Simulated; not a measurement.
**Geometry relaxation of Ta₆S (part 1 of 2)**

The run: geometry relaxation of Ta₆S (slab, 7 atoms in the cell). Method and program: DFT, LDA, dispersion d4, plane waves, PAW, PAW set soft_1, no spin polarisation.

The structure derives from an entry of the Crystallography Open Database. The input holds or restrains some coordinates. Forces given for the steps count only the free coordinates.

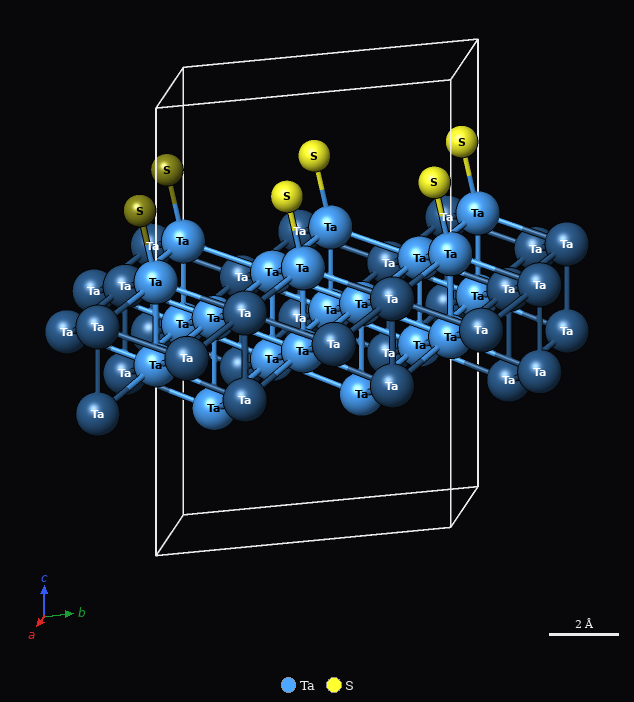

**Figure 1.** The input geometry (ball-and-stick view of the 1 × 2 repeat of the cell, with the vacuum cut short, seen slightly off an axis; neighbours outside the cell are drawn fainter). An atom can appear more than once, as a periodic image. Near neighbours in the periodic cell (some may lie outside the picture): Ta has 4 Ta at 2.76 to 2.82 Å; Ta has 7 Ta at 2.52 to 2.82 Å; Ta has 1 S at 2.28 Å and 4 Ta at 2.52 to 2.78 Å; S has 1 Ta at 2.28 Å.

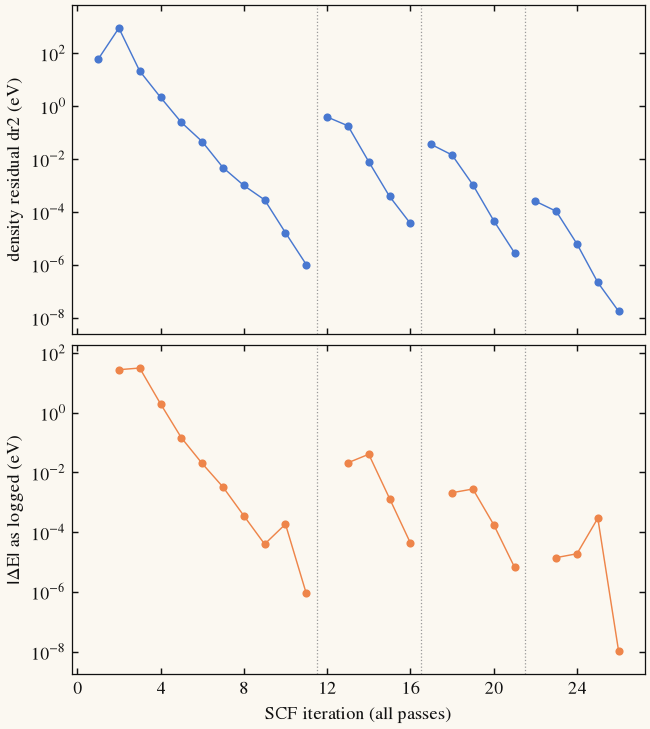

**Figure 2.** Convergence of the self-consistent field: density residual dr2 and size of the energy change against the SCF iteration. The dotted lines part the SCF passes of the relaxation: geometry steps, rejected trials and re-solves on a re-selected basis. The passes take 11, 5, 5 and 5 iterations.

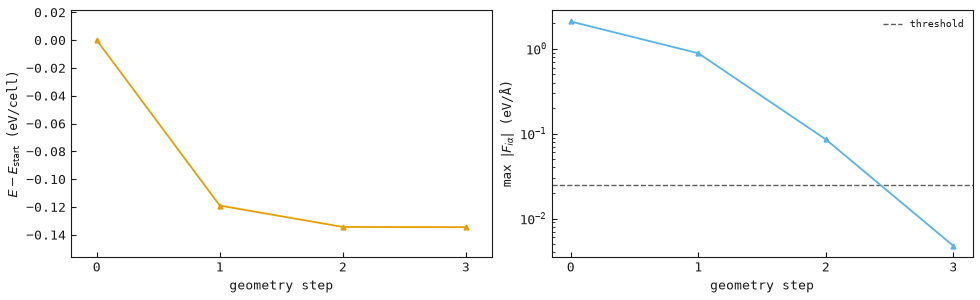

**Figure 3.** Progress of the restrained relaxation, step by step (the first geometry is step 0 here and step 1 in the log).

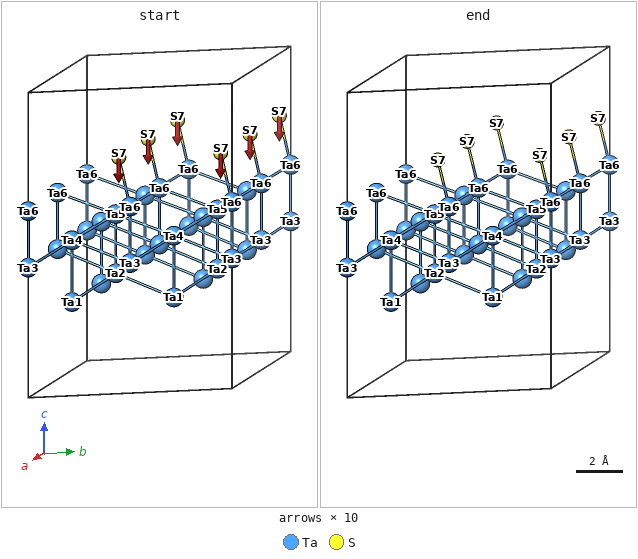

**Figure 4.** Before (left) and after (right) the restrained relaxation, at one scale (ball-and-stick view of the 2 × 2 repeat of the cell, with the vacuum cut short, seen slightly off an axis). The red arrows give the displacements, magnified 10 times. The largest move is that of S7, 0.12 Å. Ta stays in place. The lattice vectors keep their values. Among the contacts that change: Ta6–S7 2.278 → 2.164 Å. Over 3 geometry steps the energy falls by 0.134 eV per cell of the calculation. Largest force component: 2.1 eV/Å at the start, 0.0048 eV/Å at the end. (Atoms are counted from 1 in the order of the input.)

The input that produced these results follows, with the program's output.

Input:
```yaml
crystal:
  lattice:
    - [4.6002247492, 0.0, 0.0]
    - [-2.3001123746, 3.9839114959, 0.0]
    - [0.0, 0.0, 19.9017722044]
  atoms:
    - { symbol: Ta, position: [0.6666666667, 0.3333333333, 0.2009871261] }
    - { symbol: Ta, position: [0.3333333333, 0.6666666667, 0.2481697054] }
    - { symbol: Ta, position: [0.0, 0.0, 0.2953522847] }
    - { symbol: Ta, position: [0.6666666667, 0.3333333333, 0.3395777425] }
    - { symbol: Ta, position: [0.3333333333, 0.6666666667, 0.3810648003] }
    - { symbol: Ta, position: [0.0, 0.0, 0.4221620124] }
    - { symbol: S, position: [0.0, 0.8888888889, 0.5337098674] }
kpoints:
  mp_grid: { grid: [6, 6, 1] }
hamiltonian:
  xc: lda
  pseudopotentials: { kind: paw, paw: { folder: soft_1 } }
  dispersion: d4
scf:
  occupations: { method: gaussian, width: 0.1 }
output:
  forces: true
  eigenvalues: true
relax:
  adjacent_minimum: "off"
  f_tol: 0.025
  max_steps: 16
  constraints: [{ sites: [0, 1, 2, 3, 4, 5] }, { sites: [6], fix: xy }]
efield:
  axis: 3
  dipole_correction: true
  ramp_width: 0.04
```

Command:
```bash
dft run input.yaml --threads 1 --pin off --max-ram 3072MiB --backend cpu --events-out ev --progress --plain --runs-dir out
```

What the program printed:
```
Warning: [file] the record states the generating functional pbe (its physics header spells it `PBE`), which answers neither for hamiltonian.xc's functional nor for the lda family's — results may be inconsistent (PPs are generated against a specific XC)
Warning: [file] the record states the generating functional pbe (its physics header spells it `PBE`), which answers neither for hamiltonian.xc's functional nor for the lda family's — results may be inconsistent (PPs are generated against a specific XC)
Warning: the engine holds no damping parameters fitted to this dispersion correction and functional, so the run takes those fitted to pbe (hamiltonian.dispersion, under Limitations)
Engine: dft, aarch64-unknown-linux-gnu
Pseudopotentials: kind: paw
Pseudopotential: Ta, paw, valence charge 13, recommended cutoff 420 eV (normal), [file]
Pseudopotential: S, paw, valence charge 6, recommended cutoff 420 eV (normal), [file]
Functional definition: SPW92
  exchange = slater_x
  correlation = pw_c
Crystal: 7 atoms, lattice volume = 364.738 Å³
Basis set: ecut = 420 eV, 7177 PW (Γ)
Bands: 51, of which v1, the nominal top of the filled ones, is band 42 counted from 1 (41 counted from 0)
Symmetry: 1 space group operations
Space group: P1 (ITA 1), of the structure as read, at distance tolerance 7.1e-5 Å
k-points: 20 of 36 (time reversal used)
Non-local potential: Ta, projectors of the file, l = 0: 3, l = 1: 2, l = 2: 2, l = 3: 1
Non-local potential: S, projectors of the file, l = 0: 2, l = 1: 2, l = 2: 1
PAW form: soft (Blöchl's): semilocal exchange-correlation on the pseudo side does not see the compensation charge
PAW frozen core: Ta, regenerated for the run's functional, and the local potential with it (the file was generated under x = pbe(κ = 0.804, μ = 0.2195149727645171), c = pbe(β = 0.06672455060314922))
PAW frozen core: S, regenerated for the run's functional, and the local potential with it (the file was generated under x = pbe(κ = 0.804, μ = 0.2195149727645171), c = pbe(β = 0.06672455060314922))
PAW one-centre angular grid: Ta, 590 points (default); XC on 64 Gauss nodes
PAW one-centre angular grid: S, 110 points (default); XC on 64 Gauss nodes
Initial density: superposition of atomic densities (neutral atoms: chi_scale 0, normalization atom)
Initial wavefunctions: pseudopotential atomic-orbital guess
Functional: x = slater, c = lda
SCF iter   1: F=—  HF=-58970.378030 eV  |F-HF|=—  |Δ(HF+E_count)|=         —  Δρ=4.15e-2  dr2=5.81e1  ethr=3.10e-3  p=-0.000 e·Å  D=-7.31e-7 V/Å  ΔV_dip=0.00 eV  dr2_dipole=8.96e0  V_vac-E_F(+/−)=7.84/7.84 eV  ⟨swp⟩=9.8  Hψ=5260  notcnv=0
efield: sawtooth ramp at fractional position 0.8473 (placed from the atoms, in the widest stretch of the axis that holds none; the zero of the levels goes with the place), width 0.0400; the density the first Hamiltonian is built on has a dipole p = -0.000 e·Å; the dipole correction subtracts the counter field D = -7.31e-7 V/Å, which shifts the + side's vacuum level by +0.00 eV against the − side's; the planar-averaged density in the ramp window peaks in size at 1.6e-6 e/Å³
preconditioner: auto → LDOS  [insulator: Δε(μ)=0.116 eV  Ē_g=4.642 eV  σ=0.100 eV  W_gap=0.56  n_scr=66 (ndim 8)  ℏωp=11.7 eV  f_vac=0.524  D(μ)=3.39/eV (n_scr^D=8)  ε∞_Penn≈7.3  β→1.0]
SCF iter   2: F=—  HF=-58997.539678 eV  |F-HF|=—  |Δ(HF+E_count)|=    2.72e1  Δρ=1.05e-1  dr2=8.89e2  ethr=3.10e-3  p=-0.994 e·Å  D=-4.93e-1 V/Å  ΔV_dip=9.81 eV  dr2_dipole=4.26e2  V_vac-E_F(+/−)=6.32/-3.50 eV  ⟨swp⟩=15.7  Hψ=9202  notcnv=0  defer=45  recentre
SCF iter   3: F=—  HF=-58966.630632 eV  |F-HF|=—  |Δ(HF+E_count)|=    3.09e1  Δρ=2.46e-2  dr2=2.11e1  ethr=3.10e-3  p=-0.078 e·Å  D=-3.87e-2 V/Å  ΔV_dip=0.77 eV  dr2_dipole=2.67e0  V_vac-E_F(+/−)=7.65/6.90 eV  ⟨swp⟩=12.6  Hψ=5829  notcnv=0  defer=42
SCF iter   4: F=—  HF=-58964.657752 eV  |F-HF|=—  |Δ(HF+E_count)|=    1.97e0  Δρ=8.94e-3  dr2=2.14e0  ethr=3.10e-3  p=-0.057 e·Å  D=-2.84e-2 V/Å  ΔV_dip=0.57 eV  dr2_dipole=3.55e-1  V_vac-E_F(+/−)=7.01/6.43 eV  ⟨swp⟩=6.1  Hψ=2706  notcnv=0  defer=42
SCF iter   5: F=—  HF=-58964.513326 eV  |F-HF|=—  |Δ(HF+E_count)|=   1.44e-1  Δρ=2.95e-3  dr2=2.41e-1  ethr=2.55e-3  p=-0.239 e·Å  D=-1.18e-1 V/Å  ΔV_dip=2.36 eV  dr2_dipole=4.90e-2  V_vac-E_F(+/−)=6.87/4.51 eV  ⟨swp⟩=2.2  Hψ=1287  notcnv=0  defer=40
SCF iter   6: F=—  HF=-58964.493499 eV  |F-HF|=—  |Δ(HF+E_count)|=   1.98e-2  Δρ=1.17e-3  dr2=4.53e-2  ethr=2.87e-4  p=-0.287 e·Å  D=-1.42e-1 V/Å  ΔV_dip=2.83 eV  dr2_dipole=4.63e-3  V_vac-E_F(+/−)=6.81/3.98 eV  ⟨swp⟩=2.6  Hψ=1448  notcnv=0  defer=42
SCF iter   7: F=—  HF=-58964.490273 eV  |F-HF|=—  |Δ(HF+E_count)|=   3.23e-3  Δρ=3.57e-4  dr2=4.70e-3  ethr=5.39e-5  p=-0.283 e·Å  D=-1.40e-1 V/Å  ΔV_dip=2.79 eV  dr2_dipole=8.25e-4  V_vac-E_F(+/−)=6.79/4.00 eV  ⟨swp⟩=2.1  Hψ=1375  notcnv=0  defer=40
SCF iter   8: F=—  HF=-58964.489919 eV  |F-HF|=—  |Δ(HF+E_count)|=   3.54e-4  Δρ=1.37e-4  dr2=9.92e-4  ethr=5.60e-6  p=-0.284 e·Å  D=-1.41e-1 V/Å  ΔV_dip=2.80 eV  dr2_dipole=2.74e-4  V_vac-E_F(+/−)=6.77/3.97 eV  ⟨swp⟩=2.0  Hψ=1259  notcnv=0  defer=40
SCF iter   9: F=—  HF=-58964.489879 eV  |F-HF|=—  |Δ(HF+E_count)|=   3.96e-5  Δρ=6.55e-5  dr2=2.82e-4  ethr=1.18e-6  p=-0.288 e·Å  D=-1.43e-1 V/Å  ΔV_dip=2.85 eV  dr2_dipole=1.18e-4  V_vac-E_F(+/−)=6.77/3.92 eV  ⟨swp⟩=2.0  Hψ=1320  notcnv=0  defer=40
SCF iter  10: F=—  HF=-58964.490065 eV  |F-HF|=—  |Δ(HF+E_count)|=   1.85e-4  Δρ=4.00e-5  dr2=1.62e-5  ethr=3.36e-7  p=-0.298 e·Å  D=-1.48e-1 V/Å  ΔV_dip=2.94 eV  dr2_dipole=3.62e-6  V_vac-E_F(+/−)=6.77/3.83 eV  ⟨swp⟩=2.6  Hψ=1407  notcnv=0  defer=40
SCF iter  11: F=-58964.490064 eV  HF=-58964.490064 eV  |F-HF|=2.28e-7  |Δ(HF+E_count)|=   8.83e-7  Δρ=1.08e-5  dr2=1.01e-6  ethr=1.86e-8  p=-0.298 e·Å  D=-1.48e-1 V/Å  ΔV_dip=2.95 eV  dr2_dipole=2.39e-7  V_vac-E_F(+/−)=6.77/3.82 eV  ⟨swp⟩=23.4  Hψ=6590  notcnv=0
SCF 1 converged in 11 iterations: F = -58964.490064 eV  dr2 = 1.01e-6
  greatest PAW one-centre occupation: 0.999 electrons in one spin orbital (limit 2), on the Ta atom at site 5 (counted from 0), in its partial waves of l = 0
relax step   1: F+E_penalty+E_count = -58964.49006370 eV  Δ(F+E_penalty+E_count) = +0.000e0 eV  max|allowed force component| = 2.094e0 eV/Å  Δτ_max = 0.0000 Å  (11 SCF iters, dr2 threshold 1.56e-5 eV, accepted)
Initial density: handed on by an earlier stage of this run
Initial wavefunctions: those handed on with the density
iter 1 solved again at ethr=4.33e-4 eV; its pass at ethr=3.10e-3 eV (dr2=3.64e-1 eV) is discarded
SCF iter   1: F=—  HF=-58964.671591 eV  |F-HF|=—  |Δ(HF+E_count)|=         —  Δρ=5.84e-3  dr2=3.86e-1  ethr=4.33e-4  p=-0.298 e·Å  D=-1.48e-1 V/Å  ΔV_dip=2.95 eV  dr2_dipole=2.62e-2  V_vac-E_F(+/−)=6.77/3.82 eV  ⟨swp⟩=1.8  Hψ=3375  notcnv=0  defer=35
efield: sawtooth ramp at fractional position 0.8473 (handed on by an earlier solve), width 0.0400; the density the first Hamiltonian is built on has a dipole p = -0.298 e·Å; the dipole correction subtracts the counter field D = -1.48e-1 V/Å, which shifts the + side's vacuum level by +2.95 eV against the − side's; the planar-averaged density in the ramp window peaks in size at 3.5e-6 e/Å³
preconditioner: auto → LDOS  [metal: Δε(μ)=0.020 eV  Ē_g=4.100 eV  σ=0.100 eV  W_gap=0.11  n_scr=66 (ndim 8)  ℏωp=11.7 eV  f_vac=0.539  D(μ)=9.62/eV (n_scr^D=66)  β→1.0]
SCF iter   2: F=—  HF=-58964.650718 eV  |F-HF|=—  |Δ(HF+E_count)|=   2.09e-2  Δρ=4.66e-3  dr2=1.79e-1  ethr=4.33e-4  p=-0.249 e·Å  D=-1.23e-1 V/Å  ΔV_dip=2.46 eV  dr2_dipole=7.65e-4  V_vac-E_F(+/−)=6.28/3.82 eV  ⟨swp⟩=3.0  Hψ=1739  notcnv=0  defer=35
SCF iter   3: F=—  HF=-58964.610406 eV  |F-HF|=—  |Δ(HF+E_count)|=   4.03e-2  Δρ=8.42e-4  dr2=7.83e-3  ethr=2.13e-4  p=-0.270 e·Å  D=-1.34e-1 V/Å  ΔV_dip=2.67 eV  dr2_dipole=7.73e-4  V_vac-E_F(+/−)=6.49/3.82 eV  ⟨swp⟩=2.9  Hψ=1449  notcnv=0  defer=35
SCF iter   4: F=—  HF=-58964.609077 eV  |F-HF|=—  |Δ(HF+E_count)|=   1.33e-3  Δρ=1.89e-4  dr2=3.81e-4  ethr=9.32e-6  p=-0.266 e·Å  D=-1.32e-1 V/Å  ΔV_dip=2.63 eV  dr2_dipole=2.99e-6  V_vac-E_F(+/−)=6.45/3.82 eV  ⟨swp⟩=3.0  Hψ=1692  notcnv=0  defer=35
SCF iter   5: F=-58964.609014 eV  HF=-58964.609034 eV  |F-HF|=2.00e-5  |Δ(HF+E_count)|=   4.33e-5  Δρ=7.37e-5  dr2=3.62e-5  ethr=1.19e-7  p=-0.266 e·Å  D=-1.32e-1 V/Å  ΔV_dip=2.62 eV  dr2_dipole=1.51e-8  V_vac-E_F(+/−)=6.45/3.82 eV  ⟨swp⟩=15.3  Hψ=6025  notcnv=0
SCF 2 converged in 5 iterations: F = -58964.609014 eV  dr2 = 3.62e-5
relax step   2: F+E_penalty+E_count = -58964.60901368 eV  Δ(F+E_penalty+E_count) = -1.189e-1 eV  max|allowed force component| = 8.848e-1 eV/Å  Δτ_max = 0.1534 Å  (5 SCF iters, dr2 threshold 1.00e-4 eV, accepted)
```

The run behind this (7 atoms in its input) took 2.7 min (wall time) on one thread of Arm Neoverse V2, with a peak memory of 0.57 GiB. The host was shared, so the time is rough. The program was a development build.
